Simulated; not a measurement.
**Run report: C2H5BOS, single-point calculation**

The run: single-point calculation of C2H5BOS, SMILES C=CSBO. Method and program: RKS B2PLYP (frozen core)/def2-TZVPP.

The geometry comes from this level: PBE0-D4/def2-TZVP.

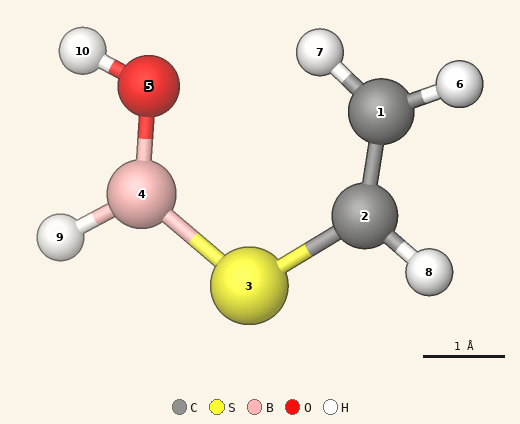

*The input geometry (ball-and-stick view, seen at a tilt; atoms are numbered from 1 in the order of the input).*

Bond lengths as drawn: B–H 1.20 Å, B–O 1.35 Å, B–S 1.80 Å, C–C 1.33 Å, C–H 1.08 to 1.09 Å, C–S 1.76 Å and H–O 0.96 Å.

Input:
```yaml
crystal:
  periodic: [false, false, false]
  atoms:
    - {symbol: C, position_ang: [-0.624923, -0.280492, -1.502928]}
    - {symbol: C, position_ang: [-0.615223, -1.225435, -0.571738]}
    - {symbol: S, position_ang: [-0.012633, -1.187915, 1.079183]}
    - {symbol: B, position_ang: [0.677764, 0.425527, 1.458153]}
    - {symbol: O, position_ang: [0.725473, 1.465103, 0.590997]}
    - {symbol: H, position_ang: [-1.049222, -0.506029, -2.474719]}
    - {symbol: H, position_ang: [-0.227524, 0.710162, -1.338606]}
    - {symbol: H, position_ang: [-1.028100, -2.206447, -0.788582]}
    - {symbol: H, position_ang: [1.105780, 0.509555, 2.574743]}
    - {symbol: H, position_ang: [1.131710, 2.244869, 0.976497]}
basis:
  gaussian: {orbitals: def2-TZVPP}
hamiltonian: {xc: {name: B2PLYP}}
```

Hardware: 4 threads of Arm Neoverse V1, 23 GiB of memory available, shared host.

Launch command:
```bash
dft run in.yaml --threads 4 --pin off --events-out ev --progress --plain --max-ram 10444MiB
```

What the program printed:
```
Functional definition: B2PLYP
  name "B2PLYP"
  cite "Grimme, J. Chem. Phys. 124, 034108 (2006) doi:10.1063/1.2148954"
  cite "Becke, Phys. Rev. A 38, 3098 (1988) doi:10.1103/PhysRevA.38.3098"
  cite "Lee, Yang & Parr, Phys. Rev. B 37, 785 (1988) doi:10.1103/PhysRevB.37.785"
  parameter a = 0.53
  parameter c = 0.27
  exchange = (1 - a)*b88_x + a*exact_x
  correlation = (1 - c)*lyp_c + c*(mp2_os + mp2_ss)
1415 factors; integrals over basis functions are off by at most 7.7e-4 eV
mean field evaluation 1: about -15696.6269 eV, gradient 5.5e1 eV
mean field evaluation 2: about -15696.8024 eV, gradient 5.5e1 eV
mean field evaluation 4: about -15702.7457 eV, gradient 6.3e0 eV
mean field evaluation 8: about -15702.8336 eV, gradient 6.4e-1 eV
mean field evaluation 16: about -15702.8346 eV, gradient 3.0e-4 eV
mean field -15702.83460223 eV, -577.0685278682 hartree, gradient 5.0e-6 eV, S^2 0.000000; 0 other end points of the search recorded, 0 dependent functions left out
9 core orbitals not correlated: weight in the atoms' cores, before any rotation towards them, 1.000 or more for the frozen orbitals, at most 0.000 for the correlated occupied ones
reference -15702.83476683 eV, -577.0685339174 hartree; 14, 14 occupied and 213, 213 virtual orbitals, 1415 factors
second order -27.80909395 eV of doubles, -0.00000000 eV of singles
Total energy: -15710.34322220 eV, -577.3444645627 hartree
```

Summary:

| quantity | value |
| --- | --- |
| outcome | converged |
| total energy | −15710.3432 eV |
| mean-field energy | −15702.8348 eV |
| SCF solution under orbital rotations | stable |
| wall time | 5 s (CPU time 19 s) |
| peak memory | 0.58 GiB |
